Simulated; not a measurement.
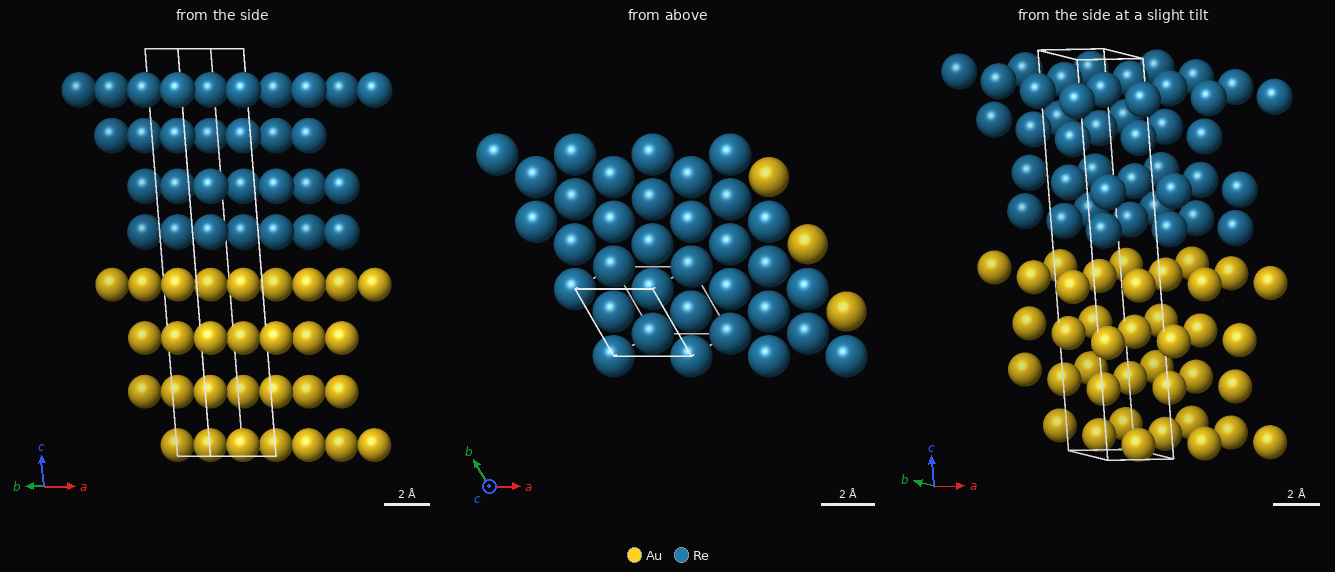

A spheres-only picture of a periodic stack of two materials, seen from the side, from above and from the side at a slight tilt; the box is the simulation cell in a reduced setting, and 3×3 cells are drawn in the plane (a layer on the cell's face shows at both ends).

What does the stack consist of?

Answer. Au (1 1 1) (Fm-3m, 4 atoms) and Re (1 1 1) (Fm-3m, 4 atoms).

Give the in-plane cell and the period of the stack.

Answer. The in-plane vectors are 2.94 and 2.94 Å long, those of Au, to which Re is strained; the stack repeats after 18.3 Å.

The atoms and the stacking vector were relaxed with DFT PBE, scalar-relativistic, plane waves, PAW, the in-plane cell held. The two parents, named as they started, are listed structures, not always the stable forms, and thin layers can change their stacking on relaxation.

The PBE cell relaxation behind this (8 atoms in its input) took 2.9 min (wall time) on one thread of AMD EPYC 9R45 (Zen 5), with a peak memory of 0.96 GiB. The host was shared, and the program was a development build.
